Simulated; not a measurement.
# Run report: C$_{3}$H$_{5}$N, geometry relaxation

System: C$_{3}$H$_{5}$N.
Method: RKS PBE0-D4/def2-TZVP.

Figures and captions count atoms from 1; the log counts them from 0 in places.

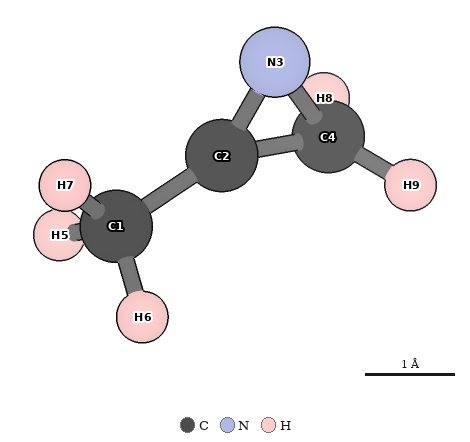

*The starting structure (ball-and-stick view, seen at a tilt; atoms are numbered from 1 in the order of the input).*

Bond lengths as drawn: C–C 1.46 to 1.48 Å, C–H 1.11 Å and C–N 1.27 to 1.55 Å.

The input
```yaml
crystal:
  periodic: [false, false, false]
  atoms:
    - {symbol: C, position_ang: [-0.174465, 0.932494, -0.822552]}
    - {symbol: C, position_ang: [0.397265, -0.159939, -0.011263]}
    - {symbol: N, position_ang: [1.489670, -0.772959, 0.187902]}
    - {symbol: C, position_ang: [0.243914, -1.202218, 0.995812]}
    - {symbol: H, position_ang: [-1.018551, 0.552229, -1.434751]}
    - {symbol: H, position_ang: [-0.590536, 1.721760, -0.162624]}
    - {symbol: H, position_ang: [0.592549, 1.375653, -1.487509]}
    - {symbol: H, position_ang: [-0.200608, -2.182611, 0.738645]}
    - {symbol: H, position_ang: [0.239926, -0.954539, 2.074402]}
basis:
  gaussian: {orbitals: def2-TZVP}
hamiltonian: {xc: pbe0, dispersion: d4}
relax: {f_tol: 0.005, max_steps: 200}
```

Machine: 2 threads of Arm Neoverse V1, 23 GiB of memory available, shared host.

Run as:
```bash
dft run in.yaml --threads 2 --pin off --events-out ev --progress --plain --max-ram 4352MiB
```

Log
```
Functional definition: PBE0
  name "PBE0"
  cite "Adamo & Barone, J. Chem. Phys. 110, 6158 (1999) doi:10.1063/1.478522"
  cite "Perdew, Burke & Ernzerhof, Phys. Rev. Lett. 77, 3865 (1996) doi:10.1103/PhysRevLett.77.3865"
  parent pbe
  parameter a = 0.25
  parameter kappa = 0.804
  parameter beta = 0.06672455060314922
  exchange = (1 - a)*pbe_x(kappa = kappa, mu = beta*pi^2/3) + a*exact_x
  correlation = pbe_c(beta = beta)
915 factors; their error is unknown
mean field evaluation 1: about -4670.5903 eV, gradient 5.1e1 eV
mean field evaluation 2: about -4669.5151 eV, gradient 5.5e1 eV
mean field evaluation 4: about -4676.6069 eV, gradient 3.6e0 eV
mean field evaluation 8: about -4676.6332 eV, gradient 4.0e-2 eV
mean field evaluation 16: about -4676.6288 eV, gradient 1.3e-4 eV
mean field -4676.62876536 eV, -171.8629371942 hartree, gradient 2.3e-5 eV, S^2 0.000000; 0 other end points of the search recorded, 0 dependent functions left out
the calculation of the forces begins
reference -4676.62879217 eV, -171.8629381796 hartree; 15, 15 occupied and 139, 139 virtual orbitals, 915 factors
relax step   1: F+E_penalty+E_count = -4676.73729478 eV  Δ(F+E_penalty+E_count) = +0.000e0 eV  max|allowed force component| = 1.485e0 eV/Å  Δτ_max = 0.0000 Å  (28 SCF iters, accepted)
these checks for a lower state are left out or cut short: starts, cluster_reference, orbital_swaps, neighbouring_geometries, increment
915 factors; their error is unknown
mean field -4676.67420173 eV, -171.8646069498 hartree, gradient 2.1e-5 eV, S^2 0.000000; 0 other end points of the search recorded, 0 dependent functions left out
the calculation of the forces begins
reference -4676.67422830 eV, -171.8646079263 hartree; 15, 15 occupied and 139, 139 virtual orbitals, 915 factors
relax step   2: F+E_penalty+E_count = -4676.78316202 eV  Δ(F+E_penalty+E_count) = -4.587e-2 eV  max|allowed force component| = 4.943e-1 eV/Å  Δτ_max = 0.0211 Å  (32 SCF iters, accepted)
these checks for a lower state are left out or cut short: starts, cluster_reference, orbital_swaps, neighbouring_geometries, increment
915 factors; their error is unknown
mean field evaluation 32: about -4676.6785 eV, gradient 2.1e-5 eV
mean field -4676.67853824 eV, -171.8647663137 hartree, gradient 2.1e-5 eV, S^2 0.000000; 0 other end points of the search recorded, 0 dependent functions left out
the calculation of the forces begins
reference -4676.67856472 eV, -171.8647672871 hartree; 15, 15 occupied and 139, 139 virtual orbitals, 915 factors
relax step   3: F+E_penalty+E_count = -4676.78766829 eV  Δ(F+E_penalty+E_count) = -4.506e-3 eV  max|allowed force component| = 4.663e-2 eV/Å  Δτ_max = 0.0089 Å  (32 SCF iters, accepted)
these checks for a lower state are left out or cut short: starts, cluster_reference, orbital_swaps, neighbouring_geometries, increment
915 factors; their error is unknown
mean field -4676.67859829 eV, -171.8647685206 hartree, gradient 2.1e-5 eV, S^2 0.000000; 0 other end points of the search recorded, 0 dependent functions left out
the calculation of the forces begins
reference -4676.67862480 eV, -171.8647694949 hartree; 15, 15 occupied and 139, 139 virtual orbitals, 915 factors
relax step   4: F+E_penalty+E_count = -4676.78771971 eV  Δ(F+E_penalty+E_count) = -5.143e-5 eV  max|allowed force component| = 3.318e-2 eV/Å  Δτ_max = 0.0030 Å  (32 SCF iters, accepted)
these checks for a lower state are left out or cut short: starts, cluster_reference, orbital_swaps, neighbouring_geometries, increment
915 factors; their error is unknown
mean field -4676.67863931 eV, -171.8647700281 hartree, gradient 2.1e-5 eV, S^2 0.000000; 0 other end points of the search recorded, 0 dependent functions left out
the calculation of the forces begins
reference -4676.67866582 eV, -171.8647710021 hartree; 15, 15 occupied and 139, 139 virtual orbitals, 915 factors
relax step   5: F+E_penalty+E_count = -4676.78776268 eV  Δ(F+E_penalty+E_count) = -4.297e-5 eV  max|allowed force component| = 5.656e-3 eV/Å  Δτ_max = 0.0014 Å  (33 SCF iters, accepted)
these checks for a lower state are left out or cut short: starts, cluster_reference, orbital_swaps, neighbouring_geometries, increment
915 factors; their error is unknown
mean field -4676.67864481 eV, -171.8647702300 hartree, gradient 2.1e-5 eV, S^2 0.000000; 0 other end points of the search recorded, 0 dependent functions left out
the calculation of the forces begins
reference -4676.67867131 eV, -171.8647712039 hartree; 15, 15 occupied and 139, 139 virtual orbitals, 915 factors
relax step   6: F+E_penalty+E_count = -4676.78776429 eV  Δ(F+E_penalty+E_count) = -1.615e-6 eV  max|allowed force component| = 1.910e-3 eV/Å  Δτ_max = 0.0005 Å  (32 SCF iters, accepted)
915 factors; their error is unknown
mean field evaluation 64: about -4676.6549 eV, gradient 3.8e0 eV
```

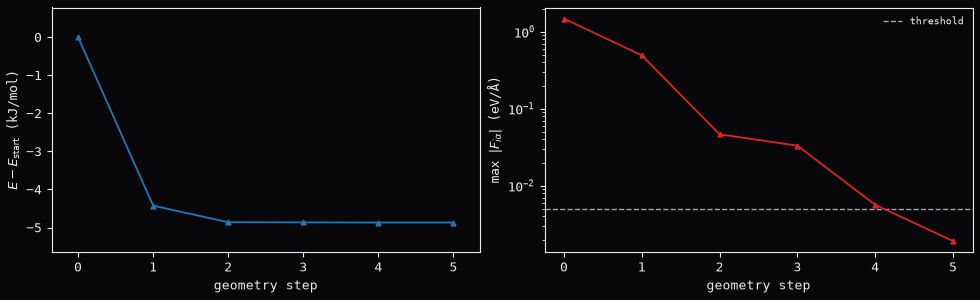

*Progress of the relaxation, step by step (the first geometry is step 0 here and step 1 in the log).*

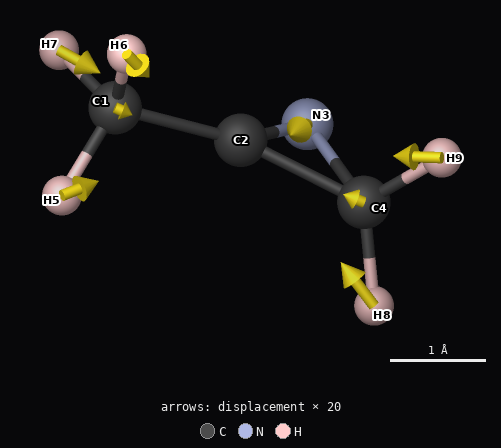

*The starting structure with the displacements as yellow arrows, magnified 20 times (ball-and-stick view, seen at an oblique angle). The two geometries are laid on each other by the best rigid fit.*

Over 5 geometry steps the energy falls by 4.87 kJ/mol. The largest force component goes from 1.5 to 0.0019 eV/Å. H8 moves most after the best rigid fit: 0.029 Å. By element the largest moves are H 0.029 Å, N 0.023 Å, C 0.012 Å. Among the contacts that change: C2–N3 1.268 → 1.248 Å, N3–C4 1.546 → 1.526 Å, C1–H5 1.110 → 1.093 Å, C2–C4 1.457 → 1.444 Å. (Atoms are counted from 1 in the order of the input.)

```
mean field -4676.67864481 eV, -171.8647702300 hartree, gradient 2.1e-5 eV, S^2 0.000000; 1 other end points of the search recorded, 0 dependent functions left out
the calculation of the forces begins
reference -4676.67867131 eV, -171.8647712039 hartree; 15, 15 occupied and 139, 139 virtual orbitals, 915 factors
Total energy: -4676.78779080 eV, -171.8687812711 hartree
Atom 0 at    -0.173588     0.924833    -0.816159 Å, force    -0.000456     0.000134     0.000097 eV/Å
Atom 1 at     0.394420    -0.160334    -0.009785 Å, force    -0.001062     0.001264    -0.000588 eV/Å
Atom 2 at     1.467684    -0.765090     0.187650 Å, force     0.001910    -0.000893    -0.000062 eV/Å
Atom 3 at     0.241675    -1.192940     0.988530 Å, force    -0.000030    -0.000513     0.000543 eV/Å
Atom 4 at    -1.001891     0.545591    -1.420079 Å, force     0.000399     0.000113     0.000186 eV/Å
Atom 5 at    -0.581596     1.699990    -0.162468 Å, force     0.000122    -0.000365    -0.000283 eV/Å
Atom 6 at     0.585100     1.359320    -1.468482 Å, force    -0.000381    -0.000245     0.000392 eV/Å
Atom 7 at    -0.195533    -2.154651     0.731231 Å, force    -0.000032     0.000855     0.000529 eV/Å
Atom 8 at     0.242893    -0.946848     2.047624 Å, force    -0.000471    -0.000350    -0.000814 eV/Å
Dipole moment:    -0.490020     0.276654    -0.090581 e Å
```

Trajectory as extended XYZ (Å, eV, eV/Å), 6 frames, from step=1 to step=6
```
9
Properties=species:S:1:pos:R:3:forces:R:3 step=1 energy=-4676.73729
C    -0.1745    0.9325   -0.8226   -0.1282   0.1903  -0.1408
C     0.3973   -0.1599   -0.0113    0.9671  -0.7278   0.3399
N     1.4897   -0.7730    0.1879   -1.4849   0.5585  -0.0066
C     0.2439   -1.2022    0.9958    0.0741  -0.0062  -0.0240
H    -1.0186    0.5522   -1.4348    0.4251   0.1528   0.3002
H    -0.5905    1.7218   -0.1626    0.2226  -0.3946  -0.2904
H     0.5925    1.3757   -1.4875   -0.3654  -0.2374   0.3400
H    -0.2006   -2.1826    0.7386    0.2606   0.5743   0.1073
H     0.2399   -0.9545    2.0744    0.0290  -0.1099  -0.6256
9
Properties=species:S:1:pos:R:3:forces:R:3 step=2 energy=-4676.78316
C    -0.1737    0.9267   -0.8179   -0.0516   0.0584  -0.0391
C     0.3954   -0.1602   -0.0103    0.2952  -0.2164   0.1063
N     1.4756   -0.7649    0.1862   -0.4943   0.1296   0.0402
C     0.2409   -1.1954    0.9909    0.0787   0.0198  -0.0429
H    -1.0065    0.5468   -1.4239    0.1219   0.0480   0.0874
H    -0.5835    1.7058   -0.1621    0.0619  -0.1134  -0.0872
H     0.5871    1.3634   -1.4738   -0.1011  -0.0666   0.0948
H    -0.1979   -2.1623    0.7336    0.0806   0.1644   0.0240
H     0.2417   -0.9500    2.0555    0.0086  -0.0238  -0.1835
9
Properties=species:S:1:pos:R:3:forces:R:3 step=3 energy=-4676.78767
C    -0.1736    0.9245   -0.8159   -0.0019  -0.0026   0.0030
C     0.3946   -0.1607   -0.0095   -0.0207   0.0295  -0.0232
N     1.4686   -0.7636    0.1867   -0.0140  -0.0300   0.0353
C     0.2402   -1.1927    0.9886    0.0466   0.0029  -0.0198
H    -1.0022    0.5457   -1.4192   -0.0044  -0.0028  -0.0033
H    -0.5807    1.7000   -0.1624   -0.0022   0.0041   0.0038
H     0.5850    1.3582   -1.4685    0.0043   0.0028  -0.0036
H    -0.1947   -2.1549    0.7309   -0.0074  -0.0065  -0.0027
H     0.2419   -0.9467    2.0472   -0.0003   0.0027   0.0104
9
Properties=species:S:1:pos:R:3:forces:R:3 step=4 energy=-4676.78772
C    -0.1738    0.9248   -0.8161    0.0089  -0.0035   0.0005
C     0.3949   -0.1603   -0.0100   -0.0187  -0.0030   0.0092
N     1.4680   -0.7649    0.1877    0.0265  -0.0076  -0.0021
C     0.2432   -1.1934    0.9884   -0.0332   0.0071   0.0045
H    -1.0018    0.5452   -1.4199   -0.0044   0.0004   0.0005
H    -0.5811    1.6999   -0.1621   -0.0045   0.0008   0.0011
H     0.5845    1.3593   -1.4686    0.0031   0.0019  -0.0029
H    -0.1964   -2.1545    0.7309    0.0141   0.0102   0.0036
H     0.2418   -0.9463    2.0478    0.0081  -0.0064  -0.0144
9
Properties=species:S:1:pos:R:3:forces:R:3 step=5 energy=-4676.78776
C    -0.1736    0.9247   -0.8161   -0.0018  -0.0001   0.0006
C     0.3945   -0.1604   -0.0098    0.0057  -0.0021   0.0003
N     1.4680   -0.7650    0.1875   -0.0052   0.0003   0.0012
C     0.2419   -1.1930    0.9885   -0.0012   0.0029  -0.0022
H    -1.0019    0.5454   -1.4199   -0.0003   0.0004   0.0000
H    -0.5815    1.6999   -0.1623   -0.0005   0.0001  -0.0003
H     0.5850    1.3591   -1.4683    0.0014   0.0017  -0.0020
H    -0.1957   -2.1544    0.7310    0.0008  -0.0020   0.0009
H     0.2426   -0.9466    2.0474    0.0011  -0.0013   0.0015
9
Properties=species:S:1:pos:R:3:forces:R:3 step=6 energy=-4676.78776
C    -0.1736    0.9248   -0.8162   -0.0005   0.0001   0.0001
C     0.3944   -0.1603   -0.0098   -0.0011   0.0013  -0.0006
N     1.4677   -0.7651    0.1877    0.0019  -0.0009  -0.0001
C     0.2417   -1.1929    0.9885    0.0000  -0.0005   0.0005
H    -1.0019    0.5456   -1.4201    0.0004   0.0001   0.0002
H    -0.5816    1.7000   -0.1625    0.0001  -0.0004  -0.0003
H     0.5851    1.3593   -1.4685   -0.0004  -0.0002   0.0004
H    -0.1955   -2.1547    0.7312    0.0000   0.0009   0.0005
H     0.2429   -0.9468    2.0476   -0.0005  -0.0003  -0.0008
```

Results in brief

```json
{"quantity": "outcome", "value": "converged"}
{"quantity": "total energy", "value": "−4676.7878 eV"}
{"quantity": "mean-field energy", "value": "−4676.6787 eV"}
{"quantity": "dispersion energy", "value": "−0.1091 eV"}
{"quantity": "SCF solution under orbital rotations", "value": "stable"}
{"quantity": "largest force (length of the vector) at the end", "value": "0.002 eV/Å"}
{"quantity": "dipole moment", "value": "2.74 D"}
{"quantity": "wall time", "value": "21 s (CPU time 39 s)"}
{"quantity": "peak memory", "value": "0.39 GiB"}
```
